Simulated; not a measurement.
## Electron–phonon scattering in Sc2C (P-3m1)

How good a conductor is Sc2C (P-3m1) when only phonons scatter, and how much computing does the answer need? The first relaxation steps of the session are not shown, so no cell shown is the starting entry, unless a step says so.

Main program and level: unnamed code; DFT PBEsol, scalar-relativistic, plane waves, PAW; PAW set soft_1.

### Step 1. The cell after earlier relaxation steps

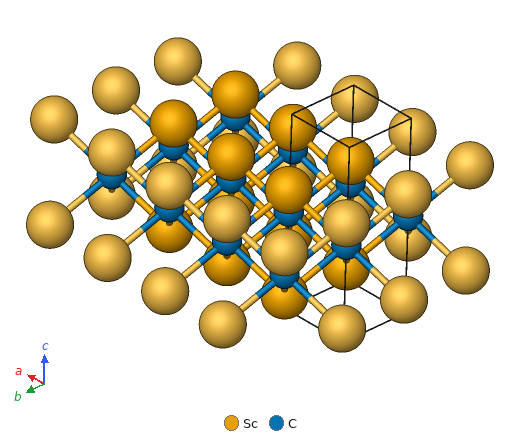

The cell as given, from a free direction (scandium orange, carbon blue). 3×2×1 cells are drawn. Some periodic images of atoms are drawn too.

### Step 2. Tight relaxation

Phonons are second derivatives about the minimum, so the remaining forces must be small: the thresholds are tightened. Earlier relaxation steps are not shown.

input.yaml reads:

```yaml
crystal:
  lattice:
    - [3.2879727345, 0.0, 0.0]
    - [-1.6439863672, 2.847467915, 0.0]
    - [0.0, 0.0, 5.6255482851]
  atoms:
    - { symbol: Sc, position: [0.6666666667, 0.3333333333, 0.717136474] }
    - { symbol: Sc, position: [0.3333333333, 0.6666666667, 0.282863526] }
    - { symbol: C, position: [0.0, 0.0, 0.5] }
kpoints:
  mp_grid: { grid: [9, 9, 6] }
hamiltonian:
  xc: pbesol
  pseudopotentials: { kind: paw, paw: { folder: soft_1 }, xc_functional: pbe }
scf:
  occupations: { method: methfessel_paxton, width: 0.2 }
output:
  forces: true
  stress: true
  eigenvalues: true
relax:
  adjacent_minimum: "off"
  f_tol: 0.001
  max_steps: 60
  cell: { stress_tol: 0.01 }
```

Run with:

```console
$ dft run input.yaml --threads 4 --pin off --max-ram 12288MiB --backend cpu --events-out ev --progress --plain --runs-dir out
```

Numbers of over 12 decimals in the logs are rounded to 6 here.

What it wrote:

```text
[the first part of the log is left out]
  E_paw        = -2028.933481  (= ΣΔE_a)
  E_vpaw       = -351.081522  (= ΣTr[D̂ρ^β])
  E_aug_tail   = 0.000099  (compensation charges beyond the density's cutoff)
  E_ewald      = -1825.595598
  E_core_change = 0.279151  (= ΣΔE_core)
  E_smearing   = -0.003790  (= −TS)
  E_closure    = 0.000000  (closes the sum)
  Σ components = -4470.815220   (vs F -4470.815220, Δ=0.00e0)
--- Forces (eV/Å), atoms counted from 1 ---
  atom   1  Sc     0.00000000     0.00000000    -0.00093799
  atom   2  Sc    -0.00000000    -0.00000000     0.00093799
  atom   3  C      0.00000000     0.00000000     0.00000000
  max |Σ_I F_I| component: 9.25e-18 eV/Å
--- Stress (GPa, compression-positive) ---
       -0.008861      -0.000000       0.000000
       -0.000000      -0.008861       0.000000
        0.000000       0.000000      -0.008915
  P = ⅓ Tr σ = -0.0089 GPa (-0.089 kbar)
--- Band table (eV; the first three rows and the last of 62) ---
  k-point 0: bands = ["-39.1702", "-39.1005", "-18.1385", "-17.7499", "-17.7499", "-17.7059", "-17.6974", "-17.6974", "-0.4574", "5.7652", "7.3832", "8.2148", "8.2148", "11.3778", "11.5478", "11.5478", "12.3503"]
  k-point 1: bands = ["-39.1688", "-39.1019", "-18.1246", "-17.7487", "-17.7487", "-17.7210", "-17.6987", "-17.6987", "-0.4293", "5.5159", "7.7241", "8.2046", "8.2046", "11.2477", "11.4964", "11.4964", "12.4343"]
  k-point 2: bands = ["-39.1658", "-39.1050", "-18.0930", "-17.7548", "-17.7461", "-17.7461", "-17.7013", "-17.7013", "-0.3715", "5.1496", "8.1845", "8.1845", "8.3318", "10.9258", "11.4035", "11.4035", "12.6240"]
  k-point 61: bands = ["-39.0891", "-39.0891", "-18.0432", "-18.0357", "-18.0357", "-17.8999", "-17.7632", "-17.7632", "0.8101", "6.8175", "6.8175", "7.6608", "10.1312", "10.1312", "10.6964", "11.4445", "12.3901"]
--- Relaxed structure (3 steps of the walk, 2 accepted, 1 SCFs on fresh bases) ---
  F+E_penalty+E_count = -4470.81522006 eV   max|allowed force component| = 9.380e-4 eV/Å   (the final SCF, on the basis selected at the relaxed cell)
  cell:  # Å, volume = 52.6263 Å³
    - [3.287389, -2.8862479671818875e-11, 0]
    - [-1.643694, 2.846962, 0]
    - [-1.3018899345800534e-19, 0, 5.623029]
  atoms:
    - { symbol: Sc, position: [0.666667, 0.333333, 0.717325] }
    - { symbol: Sc, position: [0.333333, 0.666667, 0.282675] }
    - { symbol: C, position: [0.0, 0, 0.500000] }
```

Elapsed: 3.2 s, on 4 threads of Arm Neoverse V2, shared host; peak memory 0.38 GiB; 11 s of CPU time.

Little changed from the start: no atom moved by 0.005 Å and no cell edge by 0.1 %.

Numbers from this step:

```
pressure          : -0.008879 GPa
volume per atom   : 17.54 Å³/atom
metallic on mesh  : yes
gap on the k-mesh : 0 eV
```

The largest force is now 9.4e-4 eV/Å and the largest stress component 0.0089 GPa, small enough for phonons.

### Step 3. Coupling and resistivity: q 3×3×2, k 9×9×4, scattering 12×12×8

Phonons, couplings and the Boltzmann equation in one run.

input.yaml reads:

```yaml
crystal:
  lattice:
    - [3.2873889081, 0.0, 0.0]
    - [-1.643694454, 2.8469623065, 0.0]
    - [0.0, 0.0, 5.6230292668]
  atoms:
    - { symbol: Sc, position: [0.6666666667, 0.3333333333, 0.7173251001] }
    - { symbol: Sc, position: [0.3333333333, 0.6666666667, 0.2826748999] }
    - { symbol: C, position: [0.0, 0.0, 0.5] }
kpoints:
  mp_grid: { grid: [9, 9, 4] }
hamiltonian:
  xc: pbesol
  pseudopotentials: { kind: paw, paw: { folder: soft_1 }, xc_functional: pbe }
scf:
  occupations: { method: methfessel_paxton, width: 0.2 }
output:
  eigenvalues: true
phonons:
  method: dfpt
  qmesh: [3, 3, 2]
  temperatures: { t_max: 1000, t_step: 50 }
  qpath:
    path:
      - [[0.0, 0.0, 0.0], [0.5, 0.0, 0.0], [0.33333333, 0.33333333, 0.0], [0.0, 0.0, 0.0], [0.0, 0.0, 0.5], [0.5, 0.0, 0.5], [0.33333333, 0.33333333, 0.5], [0.0, 0.0, 0.5]]
      - [[0.5, 0.0, 0.5], [0.5, 0.0, 0.0]]
      - [[0.33333333, 0.33333333, 0.5], [0.33333333, 0.33333333, 0.0]]
    npoints: 10
  electrical_resistivity:
    mesh: [12, 12, 8]
    temperatures: [20.0, 50.0, 77.0, 100.0, 150.0, 200.0, 300.0, 400.0, 600.0, 800.0]
```

What it wrote:

```text
[the first part of the log is left out]
  E_vxc        = -268.815307  (∫ρ·V_xc dr)
  E_paw        = -2028.937821  (= ΣΔE_a)
  E_vpaw       = -351.089821  (= ΣTr[D̂ρ^β])
  E_aug_tail   = 0.000099  (compensation charges beyond the density's cutoff)
  E_ewald      = -1825.595598
  E_core_change = 0.279151  (= ΣΔE_core)
  E_smearing   = -0.004314  (= −TS)
  E_closure    = -0.000000  (closes the sum)
  Σ components = -4470.815005   (vs F -4470.815005, Δ=0.00e0)
--- Band table (eV; the first three rows and the last of 43) ---
  k-point 0: bands = ["-39.1680", "-39.0982", "-18.1359", "-17.7480", "-17.7480", "-17.7032", "-17.6956", "-17.6956", "-0.4554", "5.7663", "7.3828", "8.2168", "8.2168", "11.3795", "11.5491", "11.5491", "12.3519"]
  k-point 1: bands = ["-39.1651", "-39.1011", "-18.1069", "-17.7456", "-17.7456", "-17.7345", "-17.6981", "-17.6981", "-0.3987", "5.3193", "8.0298", "8.1964", "8.1964", "11.1014", "11.4497", "11.4497", "12.5265"]
  k-point 2: bands = ["-39.1619", "-39.1043", "-18.0720", "-17.7716", "-17.7428", "-17.7428", "-17.7008", "-17.7008", "-0.3397", "4.9993", "8.1766", "8.1766", "8.6565", "10.7100", "11.3623", "11.3623", "12.7374"]
  k-point 42: bands = ["-39.0868", "-39.0868", "-18.0413", "-18.0336", "-18.0336", "-17.8981", "-17.7608", "-17.7608", "0.8123", "6.8194", "6.8194", "7.6623", "10.1312", "10.1312", "10.6973", "11.4459", "12.3916"]
--- Phonons (Γ-DFPT): 4 representative perturbations + reference (Σ response iterations 16) ---
  ASR residual: 4.603e-5 → 0.000e0 eV/Å²; symmetrization residual: 1.020e-8 eV/Å²
  ASR residual per site (eV/Å²): 4.60e-5 4.60e-5 3.83e-5
  Γ frequencies (cm⁻¹): 0.00 0.00 0.00 209.99 209.99 329.06 429.45 429.45 473.05
--- Phonons (arbitrary-q DFPT): 6 irreducible q on the 3×3×2 mesh ---
  q = [0.0000, 0.0000, 0.0000] (star 1, of the zone-centre solve; hermiticity 1.83e-9, symmetrization 4.87e-11): -0.00 -0.00 0.00 209.99 209.99 329.06 429.45 429.45 473.05
  q = [0.0000, 0.0000, -0.5000] (star 1, 4 solved perturbations in 276 linear systems a pass and spin channel, the states on 95 of 324 k-point pairs; hermiticity 2.21e-9, symmetrization 1.11e-9): -25.11 -25.11 110.93 208.33 208.33 314.24 428.41 428.41 475.26
  q = [0.0000, 0.3333, 0.0000] (star 6, 6 solved perturbations on 180 of 324 k-point pairs; hermiticity 1.40e-8, symmetrization 1.31e-10): 140.85 150.37 212.23 222.00 258.00 307.96 437.00 456.91 547.58
  q = [0.0000, 0.3333, -0.5000] (star 6, 6 solved perturbations on 180 of 324 k-point pairs; hermiticity 1.24e-8, symmetrization 1.14e-10): 148.56 157.73 211.15 214.97 254.81 302.78 437.88 450.81 553.09
  q = [0.3333, 0.3333, 0.0000] (star 2, 4 solved perturbations in 476 linear systems a pass and spin channel, the states on 171 of 324 k-point pairs; hermiticity 4.76e-9, symmetrization 1.05e-9): 207.53 228.48 228.48 253.68 253.68 275.46 429.50 524.86 524.86
  q = [0.3333, 0.3333, -0.5000] (star 2, 4 solved perturbations in 476 linear systems a pass and spin channel, the states on 171 of 324 k-point pairs; hermiticity 3.32e-9, symmetrization 2.11e-9): 178.07 221.08 221.08 257.92 257.92 290.76 429.76 525.51 525.51
  sum rule: each row above includes the acoustic sum rule's correction from the zone centre's row sums; it moved no ω² by more than (0.93 cm⁻¹)²
  mesh force constants: q→R imaginary residual 0.00e0; ASR residual 4.603e-5 → 0.000e0 eV/Å²; symmetrization residual 1.066e-14 eV/Å²
  interpolated dispersion: 93 rows × 9 modes
  density of states and harmonic sums: on the 24×24×12 q-mesh, interpolated from the force constants of a 3×3×2 supercell (no non-analytic term)
  largest difference from the sums on the solved wave vectors: F 6.05e-2 eV, S 8.37e-5 and C_V 2.33e-5 eV/K
  zero-point energy: 0.168532 eV/cell   skipped modes (ω ≤ 0): 20, of them read as no rigid motion or as one in doubt: 17 (7.523e-3 modes/cell left out, lowest -25.11 cm⁻¹)   left out of the sums: 8.84e-4 of the cell's modes: C_V's classical limit lies that fraction below 3 k_B per atom; for a crystal, a wire or a layer, F and S can be off by more, and a phonons.interpolated_qmesh denser along its periods is the remedy for the sampling
Error: electrical resistivity: the mode of lowest frequency at the wavevector [0.0000, 0.0000, -0.5000] is imaginary, -25.11 cm⁻¹ (written negative): the force constants describe an unstable lattice; relax the structure, enlarge phonons.supercell (under dfpt, kpoints.mp_grid), or, with a block electrical_resistivity or superconductivity, name a file of force constants under which the crystal is stable (phonons.electron_phonon_force_constants)
The harmonic force constants that this run solved are whole in <dir>
```

Elapsed: 93 s, on 4 threads; peak memory 0.73 GiB.

The run ended with an error.

The program's message: “electrical resistivity: the mode of lowest frequency at the wavevector [0.0000, 0.0000, -0.5000] is imaginary, -25.11 cm⁻¹ (written negative): the force constants describe an unstable lattice; relax t …”

The run stops because a mode is imaginary on the scattering mesh, where no scattering rate is defined; denser k meshes, other smearings and, between solved wavevectors, finer q meshes show whether the instability is real.

(Part 1 of 2 ends here.)

[Logs are printed without paths, hosts, clocks, repeated set-up lines and the standing remarks that a program may print on its own settings, such as how far it seeks lower states.]

[Hosts, paths, dates, database ids (printed as entryN), source tags and the programs' standing remarks are cut or masked in the printed files.]
